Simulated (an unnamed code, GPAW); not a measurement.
# Polarisability and absorbance of two-dimensional ZrCl (model structure)

Wanted: the polarisability per area and the absorbance of a ZrCl (model structure) sheet. The structure is a model built here, which may or may not match a known phase. The cell is first relaxed with the unnamed code.

Method: DFT, PBE, plane-wave PAW (GPAW data sets), scalar-relativistic, RPA, optical limit, in GPAW 26.7.0.

**1. Starting point**

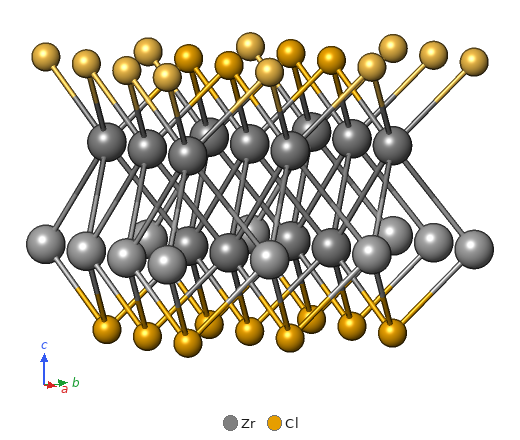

The cell as given, from the side, with the c axis up (zirconium grey, chlorine orange). 2×2×1 cells are drawn. Some periodic images of atoms are drawn too.

The cell holds 4 atoms: 2 Zr and 2 Cl. Cell: a = 3.265 Å, b = 3.265 Å, c = 35.786 Å, α = 90.0°, β = 90.0°, γ = 120.0°. All Br replaced by Cl in a single layer of ZrBr. Vacuum lies along c. The height across the vacuum is the one that the program set for its solve, not the one typed.

**2. Relaxation**

Spectra hang on bond lengths, so the cell is first brought to its minimum.

This step: DFT, PBE, plane-wave PAW, default files, scalar-relativistic, relaxation (unnamed code).

Contents of input.yaml:

```yaml
crystal:
  lattice:
    - [3.264688604, 5.8e-09, 0.0]
    - [-1.632344307, 2.8273032636, 0.0]
    - [0.0, 0.0, 22.34130055]
  atoms:
    - { symbol: Zr, position: [0.0, 0.0, 0.55217765] }
    - { symbol: Zr, position: [0.3333333333, 0.6666666667, 0.44782235] }
    - { symbol: Cl, position: [0.0, 0.0, 0.36587472] }
    - { symbol: Cl, position: [0.3333333333, 0.6666666667, 0.63412528] }
  periodic: [true, true, false]
kpoints:
  mp_grid: { grid: [8, 8, 1] }
scf:
  occupations: { method: fermi_dirac, width: 0.05 }
hamiltonian:
  xc: pbe
output:
  forces: true
  stress: true
relax:
  f_tol: 0.02
  max_steps: 50
  cell: {}
```

On the command line:

```sh
$ dft run input.yaml --threads 1 --pin off --max-ram 4096MiB --backend cpu --events-out ev --progress --plain --runs-dir out
```

Numbers of over 12 decimals in the logs are rounded to 6 here.

What it wrote:

```text
Warning: crystal.periodic: the lattice vector that does not repeat stood 0.000° off the slab's normal, 22.341 Å along it as the deck builds it. The run solves the slab on a vector along the normal, 35.786 Å long, with every atom where it was (on the deck's vector they left 16.35 Å outside them, and the widest stretch free of ions among them is 2.33 Å). A fractional position that the run reports is one of the run's ce [...]
crystal.periodic: the lattice vector that does not repeat stood 0.000° off the slab's normal, 22.341 Å along it as the deck builds it. The run solves the slab on a vector along the normal, 35.786 Å long, with every atom where it was (on the deck's vector they left 16.35 Å outside them, and the widest stretch free of ions among them is 2.33 Å). A fractional position that the run reports is one of the run's cell, which [...]
Engine: dft, aarch64-unknown-linux-gnu
Pseudopotentials: kind: paw
Pseudopotential: Zr, paw, valence charge 12, recommended cutoff 420 eV (normal), Zr.paw
Pseudopotential: Cl, paw, valence charge 7, recommended cutoff 420 eV (normal), Cl.paw
Functional definition: PBE
  parameter kappa = 0.804
  parameter beta = 0.066725
  exchange = pbe_x(kappa = kappa, mu = beta*pi^2/3)
  correlation = pbe_c(beta = beta)
Crystal: 4 atoms, lattice volume = 330.315 Å³
Basis set: ecut = 420 eV, 6587 PW (Γ), exchange–correlation on 48×48×480 points (8 copies of the dense FFT grid, shifted against one another)
Bands: 23, of which v1, the nominal top of the filled ones, is band 19 counted from 1 (18 counted from 0)
Symmetry: 12 space group operations
Space group: P-3m1 (ITA 164), of the structure as read, at distance tolerance 6.9e-5 Å
k-points: 10 of 64
Non-local potential: Zr, projectors of the file, l = 0: 3, l = 1: 2, l = 2: 2, l = 3: 2
Non-local potential: Cl, projectors of the file, l = 0: 2, l = 1: 2, l = 2: 2
PAW form: soft (Blöchl's): semilocal exchange-correlation on the pseudo side does not see the compensation charge
PAW one-centre angular grid: Zr, 590 points (default); XC on 64 Gauss nodes
PAW one-centre angular grid: Cl, 110 points (default); XC on 64 Gauss nodes
Initial density: superposition of atomic densities (neutral atoms: chi_scale 0, normalization atom), corrected by the library's trained network
Initial wavefunctions: pseudopotential atomic-orbital guess
Functional: x = pbe(κ = 0.804, μ = 0.219515), c = pbe(β = 0.066725)
SCF iter   1: F=—  HF=-10531.440266 eV  |F-HF|=—  |Δ(HF+E_count)|=         —  Δρ=2.06e-3  dr2=3.19e-2  ethr=1.77e-3  ⟨swp⟩=10.5  Hψ=1638  notcnv=0
preconditioner: auto → LDOS  [metal: Δε(μ)=0.082 eV  Ē_g=7.993 eV  σ=0.050 eV  W_gap=0.39  n_scr=20 (ndim 8)  ℏωp=9.6 eV  f_vac=0.734  D(μ)=2.03/eV (n_scr^D=12)  β→1.0]
SCF iter   2: F=—  HF=-10531.451785 eV  |F-HF|=—  |Δ(HF+E_count)|=   1.15e-2  Δρ=1.67e-3  dr2=4.47e-2  ethr=8.40e-5  ⟨swp⟩=3.3  Hψ=588  notcnv=0
SCF iter   3: F=—  HF=-10531.444379 eV  |F-HF|=—  |Δ(HF+E_count)|=   7.41e-3  Δρ=6.11e-4  dr2=4.14e-3  ethr=8.40e-5  ⟨swp⟩=2.3  Hψ=378  notcnv=0
SCF iter   4: F=—  HF=-10531.443613 eV  |F-HF|=—  |Δ(HF+E_count)|=   7.66e-4  Δρ=1.22e-4  dr2=1.20e-4  ethr=1.09e-5  ⟨swp⟩=3.1  Hψ=398  notcnv=0
SCF iter   5: F=—  HF=-10531.443633 eV  |F-HF|=—  |Δ(HF+E_count)|=   2.00e-5  Δρ=4.00e-5  dr2=5.25e-6  ethr=3.16e-7  ⟨swp⟩=3.3  Hψ=512  notcnv=0
SCF iter   6: F=—  HF=-10531.443567 eV  |F-HF|=—  |Δ(HF+E_count)|=   6.60e-5  Δρ=1.22e-5  dr2=4.49e-7  ethr=1.38e-8  ⟨swp⟩=3.3  Hψ=491  notcnv=0
SCF iter   7: F=-10531.443568 eV  HF=-10531.443568 eV  |F-HF|=1.31e-7  |Δ(HF+E_count)|=   4.76e-7  Δρ=3.92e-6  dr2=3.72e-8  ethr=2.63e-10  ⟨swp⟩=7.4  Hψ=1227  notcnv=0
SCF 1 converged in 7 iterations: F = -10531.443568 eV  dr2 = 3.72e-8
  greatest PAW one-centre occupation: 0.996 electrons in one spin orbital (limit 2), on the Zr atom at site 1 (counted from 0), in its partial waves of l = 0
relax step   1: F+E_penalty+E_count = -10531.44356796 eV  Δ(F+E_penalty+E_count) = +0.000e0 eV  max|allowed force component| = 1.534e0 eV/Å  Δτ_max = 0.0000 Å  P = +6.073 N/m  Ω = 330.315 Å³  fix = [c, alpha, beta]  reactions: c +0.000 N/m  (7 SCF iters, dr2 threshold 1.00e-7 eV, accepted)
Crystal: 4 atoms, lattice volume = 340.106 Å³
Basis set: ecut = 420 eV, 6731 PW (Γ), exchange–correlation on 48×48×480 points (8 copies of the dense FFT grid, shifted against one another)
Initial density: handed on by an earlier stage of this run
Initial wavefunctions: those handed on with the density
iter 1 solved again at ethr=9.17e-4 eV; its pass at ethr=3.10e-3 eV (dr2=3.48e-1 eV) is discarded
SCF iter   1: F=—  HF=-10531.582537 eV  |F-HF|=—  |Δ(HF+E_count)|=         —  Δρ=7.15e-3  dr2=3.50e-1  ethr=9.17e-4  ⟨swp⟩=2.0  Hψ=1938  notcnv=0
preconditioner: auto → LDOS  [insulator: Δε(μ)=0.186 eV  Ē_g=8.287 eV  σ=0.050 eV  W_gap=0.57  n_scr=20 (ndim 8)  ℏωp=9.4 eV  f_vac=0.728  D(μ)=3.11/eV (n_scr^D=14)  ε∞_Penn≈2.3  β→1.0]
SCF iter   2: F=—  HF=-10531.523295 eV  |F-HF|=—  |Δ(HF+E_count)|=   5.92e-2  Δρ=2.76e-3  dr2=3.87e-2  ethr=9.17e-4  ⟨swp⟩=3.5  Hψ=473  notcnv=0
SCF iter   3: F=—  HF=-10531.524888 eV  |F-HF|=—  |Δ(HF+E_count)|=   1.59e-3  Δρ=1.18e-3  dr2=8.89e-3  ethr=1.02e-4  ⟨swp⟩=3.0  Hψ=624  notcnv=0
SCF iter   4: F=—  HF=-10531.523404 eV  |F-HF|=—  |Δ(HF+E_count)|=   1.48e-3  Δρ=3.25e-4  dr2=9.06e-4  ethr=2.34e-5  ⟨swp⟩=3.0  Hψ=440  notcnv=0
SCF iter   5: F=—  HF=-10531.523405 eV  |F-HF|=—  |Δ(HF+E_count)|=   1.20e-6  Δρ=1.56e-4  dr2=2.01e-4  ethr=2.38e-6  ⟨swp⟩=3.2  Hψ=500  notcnv=0
SCF iter   6: F=—  HF=-10531.523322 eV  |F-HF|=—  |Δ(HF+E_count)|=   8.30e-5  Δρ=4.78e-5  dr2=6.01e-6  ethr=5.30e-7  ⟨swp⟩=2.5  Hψ=361  notcnv=0
SCF iter   7: F=-10531.523336 eV  HF=-10531.523335 eV  |F-HF|=1.03e-6  |Δ(HF+E_count)|=   1.28e-5  Δρ=1.16e-5  dr2=3.02e-7  ethr=1.05e-9  ⟨swp⟩=5.5  Hψ=1428  notcnv=0
SCF 2 converged in 7 iterations: F = -10531.523336 eV  dr2 = 3.02e-7
relax step   2: F+E_penalty+E_count = -10531.52333570 eV  Δ(F+E_penalty+E_count) = -7.977e-2 eV  max|allowed force component| = 1.373e0 eV/Å  Δτ_max = 0.1945 Å  P = +2.095 N/m  Ω = 340.106 Å³  energy of the carried Pulay correction = -2.303e-4 eV  fix = [c, alpha, beta]  reactions: c +0.000 N/m  (7 SCF iters, dr2 threshold 4.00e-7 eV, accepted)
Crystal: 4 atoms, lattice volume = 345.292 Å³
Basis set: ecut = 420 eV, 6815 PW (Γ), exchange–correlation on 48×48×480 points (8 copies of the dense FFT grid, shifted against one another)
iter 1 solved again at ethr=3.01e-4 eV; its pass at ethr=3.10e-3 eV (dr2=1.14e-1 eV) is discarded
SCF iter   1: F=—  HF=-10531.689470 eV  |F-HF|=—  |Δ(HF+E_count)|=         —  Δρ=4.16e-3  dr2=1.13e-1  ethr=3.01e-4  ⟨swp⟩=2.3  Hψ=1833  notcnv=0
preconditioner: auto → LDOS  [metal: Δε(μ)=0.069 eV  Ē_g=7.848 eV  σ=0.050 eV  W_gap=0.33  n_scr=20 (ndim 8)  ℏωp=9.4 eV  f_vac=0.731  D(μ)=2.65/eV (n_scr^D=12)  β→1.0]
SCF iter   2: F=—  HF=-10531.677176 eV  |F-HF|=—  |Δ(HF+E_count)|=   1.23e-2  Δρ=2.84e-3  dr2=7.81e-2  ethr=2.99e-4  ⟨swp⟩=3.5  Hψ=452  notcnv=0
SCF iter   3: F=—  HF=-10531.662477 eV  |F-HF|=—  |Δ(HF+E_count)|=   1.47e-2  Δρ=1.10e-3  dr2=1.04e-2  ethr=2.06e-4  ⟨swp⟩=3.1  Hψ=495  notcnv=0
SCF iter   4: F=—  HF=-10531.660706 eV  |F-HF|=—  |Δ(HF+E_count)|=   1.77e-3  Δρ=3.39e-4  dr2=6.37e-4  ethr=2.74e-5  ⟨swp⟩=2.7  Hψ=384  notcnv=0
SCF iter   5: F=—  HF=-10531.660703 eV  |F-HF|=—  |Δ(HF+E_count)|=   2.42e-6  Δρ=9.75e-5  dr2=3.53e-5  ethr=1.68e-6  ⟨swp⟩=3.4  Hψ=489  notcnv=0
SCF iter   6: F=—  HF=-10531.660604 eV  |F-HF|=—  |Δ(HF+E_count)|=   9.93e-5  Δρ=2.90e-5  dr2=1.78e-6  ethr=9.28e-8  ⟨swp⟩=3.4  Hψ=520  notcnv=0
SCF iter   7: F=-10531.660611 eV  HF=-10531.660610 eV  |F-HF|=6.00e-7  |Δ(HF+E_count)|=   6.03e-6  Δρ=7.50e-6  dr2=1.47e-7  ethr=1.05e-9  ⟨swp⟩=7.0  Hψ=1156  notcnv=0
SCF 3 converged in 7 iterations: F = -10531.660611 eV  dr2 = 1.47e-7
relax step   3: F+E_penalty+E_count = -10531.66061053 eV  Δ(F+E_penalty+E_count) = -1.373e-1 eV  max|allowed force component| = 1.806e-1 eV/Å  Δτ_max = 0.1058 Å  P = +0.438 N/m  Ω = 345.292 Å³  energy of the carried Pulay correction = -3.495e-4 eV  fix = [c, alpha, beta]  reactions: c +0.000 N/m  (7 SCF iters, dr2 threshold 4.00e-7 eV, accepted)
[...]
relax step   4: F+E_penalty+E_count = -10531.66469162 eV  Δ(F+E_penalty+E_count) = -4.081e-3 eV  max|allowed force component| = 1.975e-2 eV/Å  Δτ_max = 0.0255 Å  P = -0.155 N/m  Ω = 349.056 Å³  energy of the carried Pulay correction = -4.349e-4 eV  fix = [c, alpha, beta]  reactions: c -0.000 N/m  (5 SCF iters, dr2 threshold 4.00e-7 eV, accepted)
[...]
relax step   5: F+E_penalty+E_count = -10531.66493257 eV  Δ(F+E_penalty+E_count) = -2.410e-4 eV  max|allowed force component| = 8.020e-3 eV/Å  Δτ_max = 0.0062 Å  P = -0.008 N/m  Ω = 348.138 Å³  energy of the carried Pulay correction = -4.142e-4 eV  fix = [c, alpha, beta]  reactions: c -0.000 N/m  (6 SCF iters, dr2 threshold 2.34e-8 eV, accepted)
Initial wavefunctions: pseudopotential atomic-orbital guess (no wavefunctions were taken with the density)
iter 1 solved again at ethr=1.50e-7 eV; its pass at ethr=3.10e-3 eV (dr2=5.72e-5 eV) is discarded
SCF iter   1: F=—  HF=-10531.665415 eV  |F-HF|=—  |Δ(HF+E_count)|=         —  Δρ=3.11e-5  dr2=3.21e-7  ethr=1.50e-7  ⟨swp⟩=6.5  Hψ=2660  notcnv=0
preconditioner: auto → LDOS  [metal: Δε(μ)=0.059 eV  Ē_g=7.886 eV  σ=0.050 eV  W_gap=0.28  n_scr=20 (ndim 8)  ℏωp=9.3 eV  f_vac=0.731  D(μ)=2.85/eV (n_scr^D=12)  β→1.0]
SCF iter   2: F=—  HF=-10531.665405 eV  |F-HF|=—  |Δ(HF+E_count)|=   9.47e-6  Δρ=2.55e-6  dr2=1.57e-8  ethr=8.44e-10  ⟨swp⟩=3.9  Hψ=626  notcnv=0
SCF iter   3: F=—  HF=-10531.665405 eV  |F-HF|=—  |Δ(HF+E_count)|=   1.48e-8  Δρ=1.03e-6  dr2=9.22e-9  ethr=4.12e-11  ⟨swp⟩=3.1  Hψ=536  notcnv=0
SCF iter   4: F=—  HF=-10531.665405 eV  |F-HF|=—  |Δ(HF+E_count)|=   2.52e-8  Δρ=3.52e-7  dr2=4.01e-10  ethr=2.43e-11  ⟨swp⟩=3.1  Hψ=401  notcnv=0
SCF iter   5: F=—  HF=-10531.665405 eV  |F-HF|=—  |Δ(HF+E_count)|=   1.10e-9  Δρ=6.95e-8  dr2=2.12e-11  ethr=1.05e-12  ⟨swp⟩=3.2  Hψ=527  notcnv=0
SCF iter   6: F=-10531.665405 eV  HF=-10531.665405 eV  |F-HF|=4.00e-10  |Δ(HF+E_count)|=  7.28e-10  Δρ=3.65e-8  dr2=4.20e-12  ethr=1.00e-12  ⟨swp⟩=9.5  Hψ=1433  notcnv=0
SCF 6 converged in 6 iterations: F = -10531.665405 eV  dr2 = 4.20e-12
relax step   6: F+E_penalty+E_count = -10531.66540520 eV  Δ(F+E_penalty+E_count) = -4.726e-4 eV  max|allowed force component| = 7.807e-3 eV/Å  Δτ_max = 0.0000 Å  P = -0.004 N/m  Ω = 348.138 Å³  fix = [c, alpha, beta]  reactions: c -0.000 N/m  stress off target by 4.32e-3 N/m on what of the cell is left free  SCF on the basis re-selected at this cell (its energy is not comparable with the rows above)  (6 SCF iters)
basis re-selected at this cell: Δ(F+E_penalty+E_count) = -4.726e-4 eV, ΔP = +0.004 N/m vs the last step (what re-selecting the basis moved, of the pressure what is left beyond the Pulay correction that the steps carried, after the strain that the cell walked since its last selection, with what the two solves' SCF thresholds leave and, on support functions, any second-order correction that the steps lacked; it is no m [...]
SCF converged after 6 iterations
Free energy (F): -10531.665405 eV
Harris-Foulkes:  -10531.665405 eV  (|F-HF|=4.00e-10)
Internal energy: -10531.643421 eV  (E = F + TS)
E sigma→0 (E₀):  -10531.654413 eV
Entropy (-TS):   -0.021984 eV (-5.496 meV/atom)
Fermi energy:    -4.462325 eV
--- Per-component energies (eV) ---
  E_band       = -828.721588
  E_kinetic    = 988.023269
  E_local      = -88342.356819  (includes V_loc(G=0)·N_el)
  E_nonlocal   = 216.515595
  E_hartree    = 43544.691460
  E_xc         = -537.776954
  E_vxc        = -626.255545  (∫ρ·V_xc dr)
  E_paw        = -7226.288451  (= ΣΔE_a)
  E_vpaw       = -154.031190  (= ΣTr[D̂ρ^β])
  E_aug_tail   = 0.000228  (compensation charges beyond the density's cutoff)
  E_ewald      = 40825.548251
  E_smearing   = -0.021984  (= −TS)
  E_closure    = 0.000000  (closes the sum)
  Σ components = -10531.665405   (vs F -10531.665405, Δ=0.00e0)
--- Forces (eV/Å), atoms counted from 1 ---
  atom   1  Zr    -0.00000000    -0.00000000    -0.00780717
  atom   2  Zr     0.00000000     0.00000000     0.00780717
  atom   3  Cl     0.00000000     0.00000000     0.00082079
  atom   4  Cl    -0.00000000    -0.00000000    -0.00082079
  max |Σ_I F_I| component: 9.25e-18 eV/Å
--- 2D stress c σ (N/m, compression-positive) ---
       -0.004319      -0.000000       0.000000
       -0.000000      -0.004319       0.000000
        0.000000       0.000000      -0.000000
  P = ½ c Tr σ = -0.0043 N/m
--- Relaxed structure (5 steps of the walk, 5 accepted, 1 SCFs on fresh bases) ---
  F+E_penalty+E_count = -10531.66540520 eV   max|allowed force component| = 7.807e-3 eV/Å   (the final SCF, on the basis selected at the relaxed cell)
  cell:  # Å, volume = 348.1377 Å³
    - [3.351605, 5.9408135910816226e-9, 0]
    - [-1.675803, 2.902575, 0]
    - [0, 0, 35.786133]
  atoms:
    - { symbol: Zr, position: [-2.6716151195233386e-17, -4.521986827770463e-17, 0.347287] }
    - { symbol: Zr, position: [0.333333, 0.666667, 0.277013] }
    - { symbol: Cl, position: [-2.8437500455258253e-17, -4.6941217537729486e-17, 0.226735] }
    - { symbol: Cl, position: [0.333333, 0.666667, 0.397566] }
```

Elapsed: 23 s, on 1 thread of Arm Neoverse V2, shared host; peak memory 0.5 GiB.

With the open boundary the program solves in a cell lengthened to 35.8 Å along the normal; volumes below are of that cell.

Relaxation path:

| step | energy less that of the first step (eV) | largest force component (eV/Å) | volume (Å³) |
| --- | --- | --- | --- |
| 1 | 0.0000 | 1.5335 | 330.32 |
| 2 | -0.0798 | 1.3734 | 340.11 |
| 3 | -0.2170 | 0.1806 | 345.29 |
| 4 | -0.2211 | 0.0198 | 349.06 |
| 5 | -0.2214 | 0.0080 | 348.14 |
| 6* | -0.2218 | 0.0078 | 348.14 |

Relaxation steps marked * repeat the geometry before them on a plane-wave basis chosen anew for their cell, so energy and pressure can jump there.

Forces are held to the 12 operations that the run works with; a distortion that breaks them can't arise in this run.

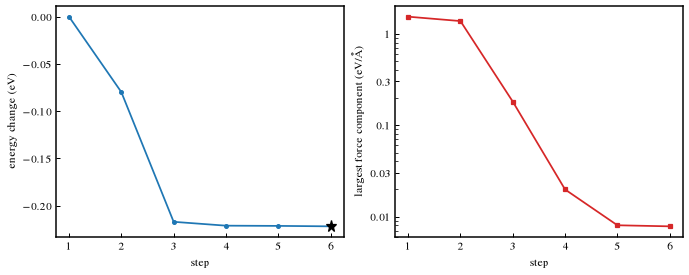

Energy and largest force along the relaxation. Stars mark steps on a basis chosen anew.

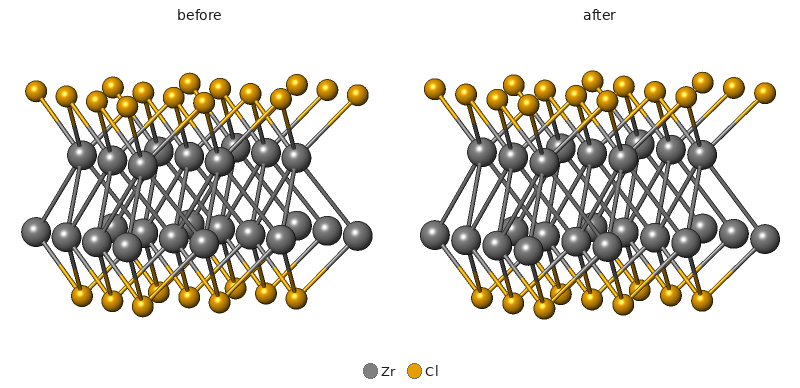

The structure before and after the relaxation, drawn at the same scale.

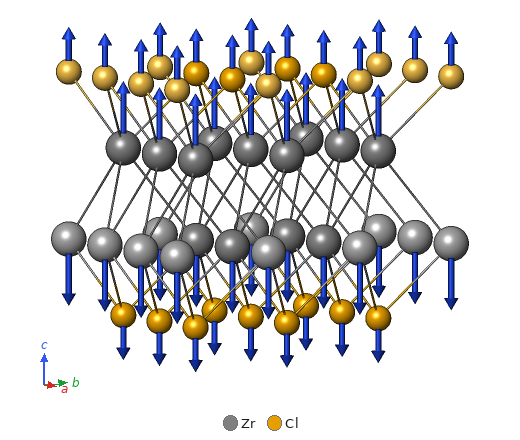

Displacements in the relaxation, exaggerated, measured against the changing cell; the longest in the cell stands for 0.09 Å. 2×2×1 cells are drawn. Some periodic images of atoms are drawn too.

| cell as run | before | after | change |
| --- | --- | --- | --- |
| a (Å) | 3.265 | 3.352 | +2.7 % |
| b (Å) | 3.265 | 3.352 | +2.7 % |

The atoms that moved most (Å, along periodic axes as changes of fractional coordinates times the final cell, across vacuum about the mean position):

```csv
atom,dx,dy,dz,length
Zr2,0.000,0.000,-0.092,0.092
Zr1,0.000,0.000,0.092,0.092
Cl4,0.000,0.000,0.060,0.060
Cl3,0.000,0.000,-0.060,0.060
```

Final coordinates:

```xyz
4
Lattice="3.3516 0.0000 0.0000 -1.6758 2.9026 0.0000 0.0000 0.0000 35.7861" Properties=species:S:1:pos:R:3
Zr    0.0000    0.0000   12.4281
Zr    0.0000    1.9351    9.9132
Cl    0.0000    0.0000    8.1140
Cl    0.0000    1.9351   14.2273
```

The relaxation ends with a largest force component of 0.0078 eV/Å.

(Part 1 of 2 ends here.)

[Machine, clock and banner lines and Python warnings are left out of the logs.]

[Logs are printed without paths, hosts, clocks, repeated set-up lines and the standing remarks that a program may print on its own settings, such as how far it seeks lower states.]

[Hosts, paths, dates, database ids (printed as entryN), source tags and the programs' standing remarks are cut or masked in the printed files.]
